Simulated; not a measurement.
# Direct or indirect: CdH2SO sheet (P3m1)

```
CELL_PARAMETERS angstrom
3.92488 0.00000 0.00000
-1.96244 3.39905 0.00000
0.00000 0.00000 33.00555
ATOMIC_POSITIONS crystal
Cd 0.33333 0.66667 0.29985
S 0.00000 0.00000 0.33946
O 0.66667 0.33333 0.26877
H 0.00000 0.00000 0.38037
H 0.66667 0.33333 0.23931
```

Method: PBE, independent particles, without spin-orbit coupling, line width 0.1 eV (Gaussian). The band structure gives a fundamental gap of 1.53 eV. The spectrum of vertical transitions near the edge:

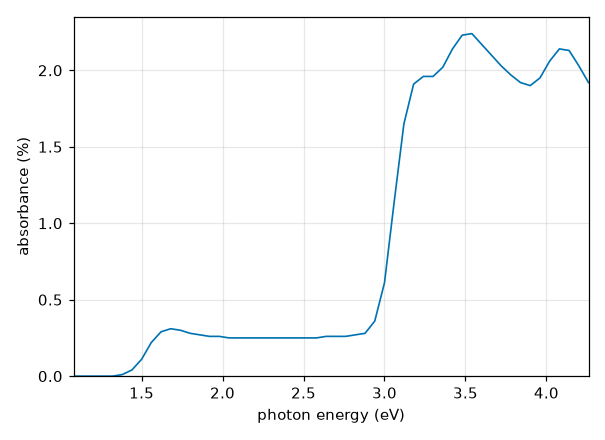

**Question.** Is the gap direct or indirect, and about where do vertical transitions set in?

**Answer.** Direct: the band path has its least direct gap at the fundamental one, 1.53 eV, and the curves rise from there. Lines are broadened by 0.1 eV, which spreads the edge. Along the first axis the transitions at the gap are weak, so the curve there climbs slowly.

Note: cells built here by substitution need not match a known phase.

Wall times of the underlying runs (PBE, CdH2SO, 5 atoms, k-mesh 8×8×1, cutoff 420 eV), all on 4 threads of Intel Xeon Platinum 8488C (Sapphire Rapids), shared host:

| run | dense mesh | wall time |
| --- | --- | --- |
| cell relaxation | – | 14 s |
| SCF and bands | – | 8.4 s |
| SCF and optical response | 12×12×1 | 38 s |

[Logs are printed without paths, hosts, clocks, repeated set-up lines and the standing remarks that a program may print on its own settings, such as how far it seeks lower states.]
